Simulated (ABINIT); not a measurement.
# A GW chain in ABINIT: BaF2 (Frankdicksonite), part 3 of 3

Wanted: ground state, empty states, screening and self-energy for BaF2 (Frankdicksonite).

ABINIT 10.8.3; LDA and many-body steps on it, plane waves. Known limits of the many-body steps: not at the basis limit; no spin-orbit coupling.

So far. Step 4 (Empty states on the mesh, 4×4×4 mesh, 50 bands): On this mesh the gap is 6.433 eV. Step 5 (Screening, 4×4×4 mesh, 46 bands, screening to 87.1 eV): Local fields lower ε∞ by 10 %.

## (6) Self-energy, 4×4×4 mesh, 46 bands, screening to 87.1 eV

The self-energy is evaluated for the states that the input lists, and the levels follow from it, in one-shot runs by the linearised quasiparticle equation.

This step: G0W0 on LDA, plane waves, norm-conserving pseudopotentials.

Input file run.abi:

```
acell 3*1.0 Angstrom
rprim 
  0.000000000000 3.100050000000 3.100050000000
  3.100050000000 0.000000000000 3.100050000000
  3.100050000000 3.100050000000 0.000000000000
ntypat 2
znucl 56 9
natom 3
typat 1 2 2
xred 
  0.000000000000 0.000000000000 0.000000000000
  0.250000000000 0.250000000000 0.250000000000
  0.750000000000 0.750000000000 0.750000000000
pp_dirpath "pseudos"
pseudos "Ba.upf, F.upf"
ecut 36
ngkpt 4 4 4
nshiftk 1
shiftk 0 0 0
kptopt 1
chksymbreak 0
istwfk *1
occopt 1
irdwfk 1
optdriver 4
nband 46
gwcalctyp 0
ecutsigx 36
symsigma 1
nkptgw 2
kptgw 
  -0.2500000000 0.2500000000 0.0000000000
  0.0000000000 0.0000000000 0.0000000000
bdgw 
  11 14
  10 15
ecuteps 3.2
irdscr 1
ppmodel 1
indata_prefix "in"
outdata_prefix "out"
tmpdata_prefix "tmp"
```

Started as:

```bash
> OMP_NUM_THREADS=1 mpirun -n 4 abinit run.abi > log
```

Numbers of over 12 decimals in the logs are rounded to 6 here.

Log:

```text
.Version 10.8.3 of ABINIT. v10.8.2 released Aug 2026.

 Symmetries : space group Fm -3 m (#225); Bravais cF (face-center cubic)
[... echo of the input left out ...]
== DATASET  1 ==================================================================
-   mpi_nproc: 4, omp_nthreads: 1 (-1 if OMP is not activated)

--- !DatasetInfo
iteration_state: {dtset: 1, }
dimensions: {natom: 3, nkpt: 8, mband: 46, nsppol: 1, nspinor: 1, nspden: 1, mpw: 4184, }
cutoff_energies: {ecut:  36.0, pawecutdg:  -1.0, }
electrons: {nelect:   2.40000000E+01, charge:   0.00000000E+00, occopt:   1.00000000E+00, tsmear:   1.00000000E-02, }

 SIGMA: Calculation of the GW corrections

 Based on a program developped by R.W. Godby, V. Olevano, G. Onida, and L. Reining.
 Incorporated in ABINIT by V. Olevano, G.-M. Rignanese, and M. Torrent.
.Using double precision arithmetic ; gwpc =  8

[... cell and pseudopotentials left out ...]
--------------------------------------------------------------------------------

 ==== K-mesh for the wavefunctions ====
 Number of points in the irreducible wedge :     8
[... list of points left out ...]
 Together with 48 symmetry operations and time-reversal symmetry
 yields    64 points in the full Brillouin Zone.

 ==== Q-mesh for screening function ====
 Number of points in the irreducible wedge :     8
[... list of points left out ...]
 Together with 48 symmetry operations and time-reversal symmetry
 yields    64 points in the full Brillouin Zone.

 vcoul_init : cutoff-mode = AUXILIARY_FUNCTION
 q-points for optical limit:   1
     1)      0.000010    0.000020    0.000030
 setmesh: FFT mesh size selected  =    45x   45x   45
          total number of points  =        91125

 Number of electrons calculated from density =   24.0000; Expected =   24.0000
 average of density, n =  0.059687
 r_s =    1.5874
 omega_plasma =   23.5665 [eV]

 === KS Band Gaps ===
  >>>> For spin  1
   Minimum direct gap =   6.5262 [eV], located at k-point      :   0.0000  0.0000  0.0000
   Fundamental gap    =   6.4328 [eV], Top of valence bands at :  -0.2500  0.2500  0.0000
                                       Bottom of conduction at :   0.0000  0.0000  0.0000
 SIGMA fundamental parameters:
 PLASMON POLE MODEL  1
 number of plane-waves for SigmaX                 4111
 number of plane-waves for SigmaC and W            113
 number of plane-waves for wavefunctions          4111
 number of bands                                    46
 number of independent spin polarizations            1
 number of spinorial components                      1
 number of k-points in IBZ                           8
 number of q-points in IBZ                           8
 number of symmetry operations                      48
 number of k-points in BZ                           64
 number of q-points in BZ                           64
 number of frequencies for dSigma/dE                 9
 frequency step for dSigma/dE [eV]                0.25
 number of omega for Sigma on real axis              0
 max omega for Sigma on real axis  [eV]           0.00
 zcut for avoiding poles [eV]                     0.10

 EPSILON^-1 parameters (SCR file):
 dimension of the eps^-1 matrix on file            113
 dimension of the eps^-1 matrix used               113
 number of plane-waves for wavefunctions          4111
 number of bands                                    46
 number of q-points in IBZ                           8
 number of frequencies                               2
 number of real frequencies                          1
 number of imag frequencies                          1

 matrix elements of self-energy operator (all in [eV])

 Perturbative Calculation

--- !SelfEnergy_ee
iteration_state: {dtset: 1, }
kpoint     : [  -0.250,    0.250,    0.000, ]
spin       : 1
KS_gap     :    7.952
QP_gap     :   11.505
Delta_QP_KS:    3.553
data: !SigmaeeData |
     Band     E0 <VxcDFT>   SigX SigC(E0)      Z dSigC/dE  Sig(E)    E-E0       E
       11   0.027 -20.900 -28.314   5.088   0.798  -0.253 -22.756  -1.856  -1.830
       12   0.362 -21.879 -29.440   5.271   0.795  -0.258 -23.700  -1.820  -1.458
       13   8.314  -9.179  -4.586  -2.628   0.882  -0.134  -7.446   1.732  10.047
       14   9.478 -10.695  -5.439  -2.770   0.876  -0.142  -8.517   2.178  11.656

--- !SelfEnergy_ee
iteration_state: {dtset: 1, }
kpoint     : [   0.000,    0.000,    0.000, ]
spin       : 1
KS_gap     :    6.526
QP_gap     :    9.885
Delta_QP_KS:    3.359
data: !SigmaeeData |
     Band     E0 <VxcDFT>   SigX SigC(E0)      Z dSigC/dE  Sig(E)    E-E0       E
       10   0.269 -21.697 -29.313   5.295   0.795  -0.259 -23.541  -1.844  -1.576
       11   0.269 -21.697 -29.313   5.295   0.795  -0.259 -23.541  -1.844  -1.576
       12   0.269 -21.697 -29.313   5.295   0.795  -0.259 -23.541  -1.844  -1.576
       13   6.795  -8.260  -3.797  -2.761   0.890  -0.124  -6.745   1.515   8.310
       14   9.513 -10.139  -4.705  -2.898   0.882  -0.134  -7.902   2.237  11.750
       15   9.513 -10.139  -4.705  -2.898   0.882  -0.134  -7.902   2.237  11.750

== END DATASET(S) ==============================================================
================================================================================

 -outvars: echo values of variables after computation  --------
           etotal      0.0000000000E+00
            nband          46
             nkpt           8
          spgroup         225
 [... the other variables as echoed above ...]

 Calculation completed.
```

Wall time 4 s (4 MPI ranks of Arm Neoverse V2, shared host); peak memory 0.65 GiB.

This step gave:

| Item | Value |
| --- | --- |
| G0W0 gap on the points computed | 9.768 eV |
| starting gap on the mesh | 6.433 eV |
| k of the valence top | -0.25, 0.25, 0 |
| k of the conduction bottom | 0, 0, 0 |
| Z at the valence top | 0.795 |
| Z at the conduction bottom | 0.89 |
| least direct G0W0 gap on the computed points | 9.886 eV |

The gap on the mesh goes from 6.43 eV to 9.77 eV, a correction of +3.34 eV.

Limits: finite bands, cutoff and mesh; no spin-orbit coupling. v1 is the top filled band, c1 the lowest empty one. The levels before and after the correction (eV, zero at the valence-band top of each column):

```csv
,conduction bottom,valence top
Kohn-Sham,6.43,0.00
G0W0,9.77,0.00
```

```csv
,level,energy (eV)
Kohn-Sham,(-0.25 0.25 0) v2,-0.335
Kohn-Sham,(-0.25 0.25 0) v1,0.000
Kohn-Sham,(-0.25 0.25 0) c1,7.953
Kohn-Sham,(-0.25 0.25 0) c2,9.116
Kohn-Sham,Γ v3-v1,-0.093
Kohn-Sham,Γ c1,6.433
Kohn-Sham,Γ c2-c3,9.151
G0W0,(-0.25 0.25 0) v2,-0.372
G0W0,(-0.25 0.25 0) v1,0.000
G0W0,(-0.25 0.25 0) c1,11.505
G0W0,(-0.25 0.25 0) c2,13.114
G0W0,Γ v3-v1,-0.118
G0W0,Γ c1,9.768
G0W0,Γ c2-c3,13.208
```

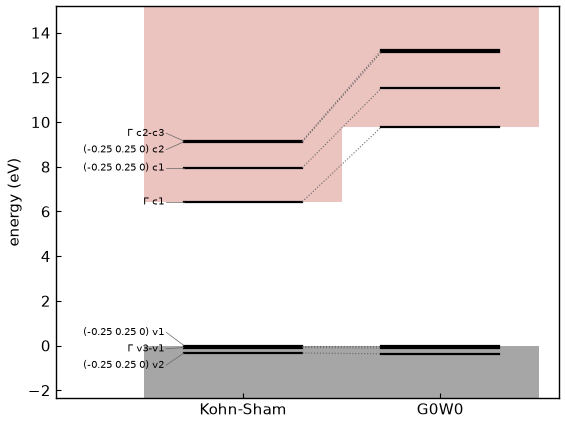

Levels before and after the correction. Shaded: valence and conduction bands.

## (7) Where the time went

Times are wall times on 4 MPI ranks of Arm Neoverse V2, shared host, good to a factor of about two.

```csv
step,time,share,memory (GiB)
ground state,9.5 s,22 %,0.34
bands along the symmetry lines,13 s,30 %,0.32
empty states on the mesh,8.5 s,19 %,0.29
screening,9 s,20 %,0.69
self-energy,4 s,9 %,0.65
```

## (8) Summary of results

| Property | Result |
| --- | --- |
| LDA gap | 6.43 eV, indirect |
| G0W0 gap on the mesh | 9.77 eV |
| GW settings | 4×4×4 mesh, 46 bands, screening to 87.1 eV, Godby-Needs plasmon pole |
| known limits | not at the basis limit; no spin-orbit coupling |

**Reading.** G0W0 moves the gap on the mesh from 6.43 eV to 9.77 eV (+3.34 eV), with Z of 0.80 and 0.89 at the edges. Local fields lower the RPA ε∞ on this mesh from 2.54 to 2.30. Only 2 of the mesh's irreducible points were corrected, so a valley elsewhere could overtake. Bands and cutoff are finite, so the gap is not at the basis limit. The miss can reach some tenths of an eV and take either sign; the mesh is an error of its own. In the G0W0 run levels were corrected at 2 k points alone, so a gap called «on the mesh» is the least over those, and an edge elsewhere would be missed. The many-body steps are scalar-relativistic: spin-orbit coupling is not in them.

[Paths, hosts, dates, memory and timing lines, banners, echoed tables and standing remarks are left out of the program output.]

[Logs are printed without paths, hosts, clocks, repeated set-up lines and the standing remarks that a program may print on its own settings, such as how far it seeks lower states.]

[Runs of the session that timed out or met a known fault of the program may be left out.]

[Hosts, paths, dates, database ids (printed as entryN), source tags and the programs' standing remarks are cut or masked in the printed files.]

[G0W0 gaps are taken among the corrected bands and points alone; a level outside them can change the order at an edge.]

[Where the unnamed code stands beside ABINIT at settings called matched, ABINIT's density can come from a denser mesh and the files from another edition; pairs whose starting gaps differed by over 0.03 eV were left out, so agreement reads better than it is.]
